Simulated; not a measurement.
# Run report: C$_{4}$H$_{7}$F$_{3}$, geometry relaxation

System: C$_{4}$H$_{7}$F$_{3}$, SMILES FCCCC(F)F.
Method: RKS PBE-D4/def2-SVP.

The geometry: force-field start. Figures and captions count atoms from 1; the log counts them from 0 in places.

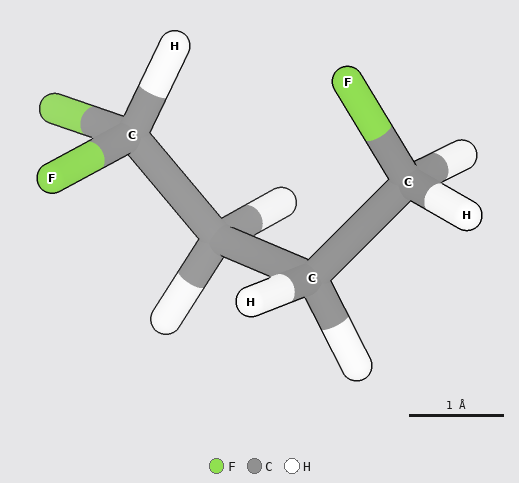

*The starting structure (stick view, seen at a tilt).*

Bond lengths as drawn: C–C 1.47 to 1.53 Å, C–F 1.34 to 1.38 Å and C–H 1.09 to 1.22 Å.

## Results in brief

- outcome: converged
- total energy: −12390.3061 eV
- mean-field energy: −12390.0528 eV
- dispersion energy: −0.2533 eV
- SCF solution under orbital rotations: stable
- largest force (length of the vector) at the end: 0.029 eV/Å
- dipole moment: 3.00 D
- hardware: 4 threads of Arm Neoverse V2, 23 GiB of memory available, shared host
- wall time: 11 s (CPU time 38 s)
- peak memory: 0.18 GiB

## The input
```yaml
crystal:
  periodic: [false, false, false]
  atoms:
    - {symbol: F, position_ang: [-0.120100, 0.863500, -1.751500]}
    - {symbol: C, position_ang: [-0.634900, -0.352000, -1.548800]}
    - {symbol: C, position_ang: [0.069300, -0.959400, -0.380800]}
    - {symbol: C, position_ang: [-0.067800, -0.202300, 0.940600]}
    - {symbol: C, position_ang: [0.540200, 1.135300, 0.999200]}
    - {symbol: F, position_ang: [0.304800, 1.694600, 2.243100]}
    - {symbol: F, position_ang: [1.908700, 0.985000, 0.923300]}
    - {symbol: H, position_ang: [-0.418700, -0.914200, -2.464000]}
    - {symbol: H, position_ang: [-1.704600, -0.273400, -1.325700]}
    - {symbol: H, position_ang: [1.179500, -0.985400, -0.554200]}
    - {symbol: H, position_ang: [-0.242500, -1.997700, -0.226800]}
    - {symbol: H, position_ang: [0.263200, -0.821000, 1.782700]}
    - {symbol: H, position_ang: [-1.265300, -0.070300, 1.110700]}
    - {symbol: H, position_ang: [0.175300, 1.868000, 0.281200]}
basis:
  gaussian: {orbitals: def2-SVP}
hamiltonian: {xc: pbe, dispersion: d4}
relax: {f_tol: 0.03, max_steps: 200}
```

Launched with:
```bash
dft run in.yaml --threads 4 --pin off --events-out ev --progress --plain --max-ram 11315MiB
```

## Output
```
Functional definition: PBE
  name "PBE"
  cite "Perdew, Burke & Ernzerhof, Phys. Rev. Lett. 77, 3865 (1996) doi:10.1103/PhysRevLett.77.3865"
  parent pbe
  parameter kappa = 0.804
  parameter beta = 0.06672455060314922
  exchange = pbe_x(kappa = kappa, mu = beta*pi^2/3)
  correlation = pbe_c(beta = beta)
1482 factors; their error is unknown
mean field evaluation 1: about -12381.3622 eV, gradient 5.9e1 eV
mean field evaluation 2: about -12372.7759 eV, gradient 8.2e1 eV
mean field evaluation 4: about -12389.6825 eV, gradient 4.6e0 eV
mean field evaluation 8: about -12389.7120 eV, gradient 1.0e-1 eV
mean field evaluation 16: about -12389.6215 eV, gradient 1.0e-3 eV
mean field -12389.62147036 eV, -455.3101910487 hartree, gradient 2.9e-5 eV, S^2 0.000000; 0 other end points of the search recorded, 0 dependent functions left out
the calculation of the forces begins
reference -12389.62149873 eV, -455.3101920913 hartree; 29, 29 occupied and 104, 104 virtual orbitals, 1482 factors
relax step   1: F+E_penalty+E_count = -12389.87798556 eV  Δ(F+E_penalty+E_count) = +0.000e0 eV  max|allowed force component| = 4.158e0 eV/Å  Δτ_max = 0.0000 Å  (30 SCF iters, accepted)
these checks for a lower state are left out or cut short: starts, cluster_reference, orbital_swaps, neighbouring_geometries, increment
1482 factors; their error is unknown
mean field -12389.99964749 eV, -455.3240888020 hartree, gradient 2.7e-5 eV, S^2 0.000000; 0 other end points of the search recorded, 0 dependent functions left out
the calculation of the forces begins
reference -12389.99967591 eV, -455.3240898464 hartree; 29, 29 occupied and 104, 104 virtual orbitals, 1482 factors
relax step   2: F+E_penalty+E_count = -12390.25373519 eV  Δ(F+E_penalty+E_count) = -3.757e-1 eV  max|allowed force component| = 1.357e0 eV/Å  Δτ_max = 0.0867 Å  (29 SCF iters, accepted)
these checks for a lower state are left out or cut short: starts, cluster_reference, orbital_swaps, neighbouring_geometries, increment
1482 factors; their error is unknown
mean field evaluation 32: about -12390.0114 eV, gradient 2.3e-3 eV
mean field -12390.01143987 eV, -455.3245221637 hartree, gradient 7.8e-6 eV, S^2 0.000000; 0 other end points of the search recorded, 0 dependent functions left out
the calculation of the forces begins
reference -12390.01146853 eV, -455.3245232169 hartree; 29, 29 occupied and 104, 104 virtual orbitals, 1482 factors
relax step   3: F+E_penalty+E_count = -12390.26662995 eV  Δ(F+E_penalty+E_count) = -1.289e-2 eV  max|allowed force component| = 6.778e-1 eV/Å  Δτ_max = 0.0999 Å  (30 SCF iters, accepted)
these checks for a lower state are left out or cut short: starts, cluster_reference, orbital_swaps, neighbouring_geometries, increment
1482 factors; their error is unknown
mean field -12389.98498985 eV, -455.3235501434 hartree, gradient 7.5e-6 eV, S^2 0.000000; 0 other end points of the search recorded, 0 dependent functions left out
the calculation of the forces begins
reference -12389.98501845 eV, -455.3235511946 hartree; 29, 29 occupied and 104, 104 virtual orbitals, 1482 factors
relax step   4: F+E_penalty+E_count = -12390.24081524 eV  Δ(F+E_penalty+E_count) = +2.581e-2 eV  max|allowed force component| = 9.091e-1 eV/Å  Δτ_max = 0.1545 Å  (36 SCF iters, rejected (line search))
these checks for a lower state are left out or cut short: starts, cluster_reference, orbital_swaps, neighbouring_geometries, increment
1482 factors; their error is unknown
mean field -12390.04965374 eV, -455.3259264977 hartree, gradient 7.1e-6 eV, S^2 0.000000; 0 other end points of the search recorded, 0 dependent functions left out
the calculation of the forces begins
reference -12390.04968228 eV, -455.3259275464 hartree; 29, 29 occupied and 104, 104 virtual orbitals, 1482 factors
relax step   5: F+E_penalty+E_count = -12390.30372516 eV  Δ(F+E_penalty+E_count) = -3.710e-2 eV  max|allowed force component| = 9.135e-2 eV/Å  Δτ_max = 0.0763 Å  (29 SCF iters, accepted)
these checks for a lower state are left out or cut short: starts, cluster_reference, orbital_swaps, neighbouring_geometries, increment
1482 factors; their error is unknown
mean field -12390.05280450 eV, -455.3260422858 hartree, gradient 7.4e-6 eV, S^2 0.000000; 0 other end points of the search recorded, 0 dependent functions left out
the calculation of the forces begins
reference -12390.05283301 eV, -455.3260433336 hartree; 29, 29 occupied and 104, 104 virtual orbitals, 1482 factors
relax step   6: F+E_penalty+E_count = -12390.30609653 eV  Δ(F+E_penalty+E_count) = -2.371e-3 eV  max|allowed force component| = 2.124e-2 eV/Å  Δτ_max = 0.0424 Å  (30 SCF iters, accepted)
1482 factors; their error is unknown
mean field evaluation 64: about -12390.1477 eV, gradient 3.8e-1 eV
```

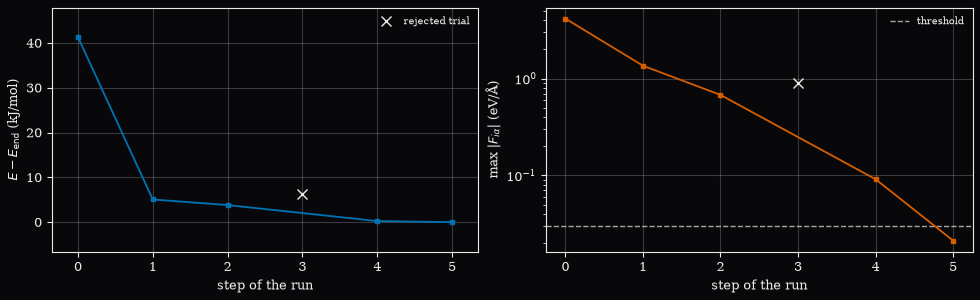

*Progress of the relaxation, step by step (the first geometry is step 0 here and step 1 in the log).*

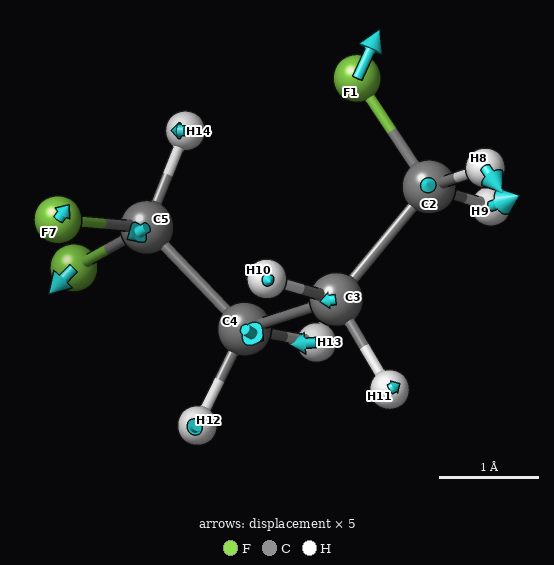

*The starting structure with the displacements as teal arrows, magnified 5 times (ball-and-stick view, seen at a tilt). The two geometries are laid on each other by the best rigid fit.*

The energy falls by 41.3 kJ/mol in 5 geometry steps. Largest force component: 4.2 eV/Å at the start, 0.021 eV/Å at the end. The line search rejected the trial step at point 3 (counted from 0) and went back. F1 moves most after the best rigid fit: 0.11 Å. Largest moves by element: F 0.11 Å, H 0.08 Å, C 0.07 Å. Among the contacts that change: C4–H13 1.217 → 1.112 Å, F1–C2 1.335 → 1.396 Å, C4–C5 1.470 → 1.520 Å, C2–C3 1.493 → 1.519 Å. Among the angles that change: C4–C3–H10 103.5° → 109.3°, C3–C4–H13 105.2° → 110.8°, H8–C2–H9 113.6° → 108.2°. (Atoms are counted from 1 in the order of the input.)

```
mean field -12390.05280450 eV, -455.3260422858 hartree, gradient 1.9e-5 eV, S^2 0.000000; 1 other end points of the search recorded, 0 dependent functions left out
the calculation of the forces begins
reference -12390.05283301 eV, -455.3260433336 hartree; 29, 29 occupied and 104, 104 virtual orbitals, 1482 factors
Total energy: -12390.30612504 eV, -455.3353516441 hartree
Atom 0 at    -0.154591     0.931224    -1.836473 Å, force    -0.009313    -0.012585     0.020140 eV/Å
Atom 1 at    -0.611674    -0.359817    -1.566859 Å, force     0.016386     0.001374     0.004082 eV/Å
Atom 2 at     0.094800    -0.949463    -0.357927 Å, force    -0.002631     0.010213     0.002174 eV/Å
Atom 3 at    -0.136678    -0.205420     0.961682 Å, force    -0.017448     0.009939    -0.010100 eV/Å
Atom 4 at     0.546165     1.149579     1.056153 Å, force    -0.021242    -0.008613    -0.017823 eV/Å
Atom 5 at     0.339904     1.671306     2.308247 Å, force     0.013547    -0.004566    -0.016478 eV/Å
Atom 6 at     1.900149     0.995746     0.884947 Å, force     0.002266     0.014036     0.011805 eV/Å
Atom 7 at    -0.426465    -0.985394    -2.468312 Å, force    -0.011361     0.009232    -0.001776 eV/Å
Atom 8 at    -1.712748    -0.305986    -1.400476 Å, force     0.010169     0.000104     0.000653 eV/Å
Atom 9 at     1.184957    -1.002582    -0.562338 Å, force     0.003048     0.000528     0.001429 eV/Å
Atom 10 at    -0.255211    -1.998153    -0.249811 Å, force    -0.002219    -0.005301    -0.004831 eV/Å
Atom 11 at     0.252410    -0.805069     1.810815 Å, force    -0.005538     0.000084     0.008384 eV/Å
Atom 12 at    -1.222426    -0.052530     1.144431 Å, force     0.014676    -0.005018    -0.000419 eV/Å
Atom 13 at     0.188508     1.887259     0.304921 Å, force     0.009659    -0.009427     0.002760 eV/Å
Dipole moment:    -0.357593    -0.475434    -0.189563 e Å
```

## Trajectory as extended XYZ (Å, eV, eV/Å), 6 frames, from step=1 to step=6
```
14
Properties=species:S:1:pos:R:3:forces:R:3 step=1 energy=-12389.87799
F    -0.1201    0.8635   -1.7515    0.6211   2.6387  -0.5390
C    -0.6349   -0.3520   -1.5488    0.2175  -1.2680   0.3530
C     0.0693   -0.9594   -0.3808    1.5377  -0.2157   0.8426
C    -0.0678   -0.2023    0.9406   -4.1581  -0.7365  -0.3142
C     0.5402    1.1353    0.9992    0.9611   0.5742   1.5710
F     0.3048    1.6946    2.2431   -0.1442  -0.0676   0.0201
F     1.9087    0.9850    0.9233    0.0191   0.2321  -0.4551
H    -0.4187   -0.9142   -2.4640   -0.3896  -0.6613  -0.4018
H    -1.7046   -0.2734   -1.3257   -0.7244  -0.0495  -0.1859
H     1.1795   -0.9854   -0.5542   -0.3597  -0.1748  -0.3745
H    -0.2425   -1.9977   -0.2268   -0.2049  -0.4480  -0.0023
H     0.2632   -0.8210    1.7827    0.3377  -0.0431   0.3125
H    -1.2653   -0.0703    1.1107    2.2479  -0.0690  -0.0841
H     0.1753    1.8680    0.2812    0.0387   0.2884  -0.7423
14
Properties=species:S:1:pos:R:3:forces:R:3 step=2 energy=-12390.25374
F    -0.1377    0.9077   -1.8239    0.1947   0.7976  -0.1326
C    -0.6135   -0.3509   -1.5606   -0.1151  -0.6722  -0.0017
C     0.0994   -0.9550   -0.3749    0.4201   0.1350   0.3824
C    -0.1197   -0.1996    0.9475   -1.3568  -0.4008   0.0396
C     0.5385    1.1399    1.0426    0.5010   0.4608   0.5412
F     0.3082    1.6909    2.2890   -0.0047  -0.1878  -0.1682
F     1.9024    0.9851    0.9168   -0.1139   0.0921  -0.0882
H    -0.4510   -0.9687   -2.4682   -0.0879  -0.1212  -0.0746
H    -1.7024   -0.2924   -1.3535   -0.1883   0.0487  -0.0825
H     1.1946   -1.0061   -0.5911   -0.1843   0.0319   0.0626
H    -0.2320   -2.0003   -0.2334   -0.1186  -0.1240  -0.1015
H     0.2433   -0.8121    1.7923    0.1519  -0.0149   0.1452
H    -1.2371   -0.0452    1.1487    0.8929  -0.1383  -0.2561
H     0.1940    1.8774    0.2977    0.0090   0.0931  -0.2656
14
Properties=species:S:1:pos:R:3:forces:R:3 step=3 energy=-12390.26663
F    -0.1012    0.9253   -1.7326   -0.2300  -0.0505  -0.3492
C    -0.6179   -0.3671   -1.5634    0.3223   0.1090   0.2954
C     0.0845   -0.9753   -0.3549    0.1535  -0.1169  -0.2144
C    -0.1219   -0.2090    0.9464   -0.6778   0.2360  -0.0113
C     0.5457    1.1550    1.0236   -0.0788  -0.2649   0.2987
F     0.3183    1.6365    2.2893    0.0861   0.2384   0.0327
F     1.9023    1.0259    0.8627   -0.0344   0.0364  -0.0504
H    -0.4353   -0.9490   -2.4987    0.0109   0.0686   0.1473
H    -1.7178   -0.2881   -1.4022    0.0180   0.0192  -0.0154
H     1.1752   -1.0245   -0.5709   -0.0553  -0.0061  -0.0156
H    -0.2452   -2.0213   -0.2172   -0.1213  -0.1542  -0.0506
H     0.2509   -0.7814    1.8144    0.1590  -0.1177   0.0656
H    -1.2180   -0.0461    1.1480    0.3963  -0.0560  -0.1333
H     0.1675    1.8898    0.2845    0.0513   0.0588   0.0006
14
Properties=species:S:1:pos:R:3:forces:R:3 step=4 energy=-12390.24081 accepted=F
F    -0.0156    0.9267   -1.7922   -0.0758  -0.2881   0.1699
C    -0.5655   -0.3398   -1.5475   -0.1234  -0.1701  -0.3475
C     0.0821   -1.0120   -0.3475    0.2346   0.7823  -0.1102
C    -0.1405   -0.2192    0.9424   -0.3073  -0.0357   0.9091
C     0.4929    1.1592    1.0490    0.2947   0.0942  -0.7130
F     0.4069    1.6781    2.3153   -0.1273  -0.3725  -0.0792
F     1.8248    1.0453    0.7304    0.1581   0.0850   0.1405
H    -0.4208   -0.9486   -2.4673   -0.0056  -0.0066  -0.0093
H    -1.6615   -0.2141   -1.3913   -0.0003   0.0383   0.0075
H     1.1725   -1.0808   -0.5509   -0.0051  -0.0618   0.0917
H    -0.2916   -2.0516   -0.2281   -0.1003   0.1236  -0.0756
H     0.2773   -0.7791    1.7985    0.0452  -0.1863   0.1675
H    -1.2246   -0.0866    1.1722    0.0716  -0.1251  -0.1418
H     0.0508    1.8933    0.3458   -0.0591   0.1229  -0.0095
14
Properties=species:S:1:pos:R:3:forces:R:3 step=5 energy=-12390.30372
F    -0.1273    0.9306   -1.8041   -0.0298  -0.0130  -0.0501
C    -0.6059   -0.3588   -1.5623   -0.0212   0.0073   0.0157
C     0.0928   -0.9637   -0.3562    0.0175  -0.0053  -0.0116
C    -0.1350   -0.2091    0.9567    0.0913  -0.0116   0.0604
C     0.5402    1.1501    1.0444    0.0098   0.0274   0.0336
F     0.3363    1.6620    2.3019    0.0276   0.0168  -0.0147
F     1.8956    1.0143    0.8634   -0.0492  -0.0210   0.0155
H    -0.4336   -0.9678   -2.4778    0.0308  -0.0075   0.0294
H    -1.7066   -0.2907   -1.3987    0.0099   0.0026   0.0162
H     1.1820   -1.0206   -0.5647    0.0083  -0.0018   0.0220
H    -0.2581   -2.0111   -0.2364   -0.0252   0.0136  -0.0527
H     0.2529   -0.7971    1.8162    0.0102   0.0009  -0.0501
H    -1.2169   -0.0567    1.1451   -0.0826   0.0066  -0.0148
H     0.1707    1.8895    0.3015    0.0025  -0.0151   0.0011
14
Properties=species:S:1:pos:R:3:forces:R:3 step=6 energy=-12390.30610
F    -0.1546    0.9312   -1.8365   -0.0093  -0.0126   0.0201
C    -0.6117   -0.3598   -1.5669    0.0164   0.0014   0.0041
C     0.0948   -0.9495   -0.3579   -0.0026   0.0102   0.0022
C    -0.1367   -0.2054    0.9617   -0.0174   0.0099  -0.0101
C     0.5462    1.1496    1.0562   -0.0212  -0.0086  -0.0178
F     0.3399    1.6713    2.3082    0.0135  -0.0046  -0.0165
F     1.9001    0.9957    0.8849    0.0023   0.0140   0.0118
H    -0.4265   -0.9854   -2.4683   -0.0114   0.0092  -0.0018
H    -1.7127   -0.3060   -1.4005    0.0102   0.0001   0.0007
H     1.1850   -1.0026   -0.5623    0.0030   0.0005   0.0014
H    -0.2552   -1.9982   -0.2498   -0.0022  -0.0053  -0.0048
H     0.2524   -0.8051    1.8108   -0.0055   0.0001   0.0084
H    -1.2224   -0.0525    1.1444    0.0147  -0.0050  -0.0004
H     0.1885    1.8873    0.3049    0.0097  -0.0094   0.0028
```

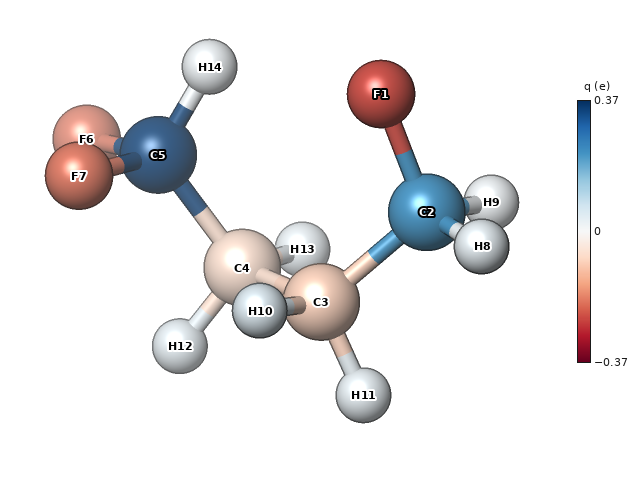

*Mulliken charges, as the colour of each atom (ball-and-stick view, seen at a tilt; atoms are numbered from 1 in the order of the input; Mulliken charges depend strongly on the basis).*

By element: F −0.24 to −0.20, C −0.09 to +0.35 and H +0.02 to +0.05 e.
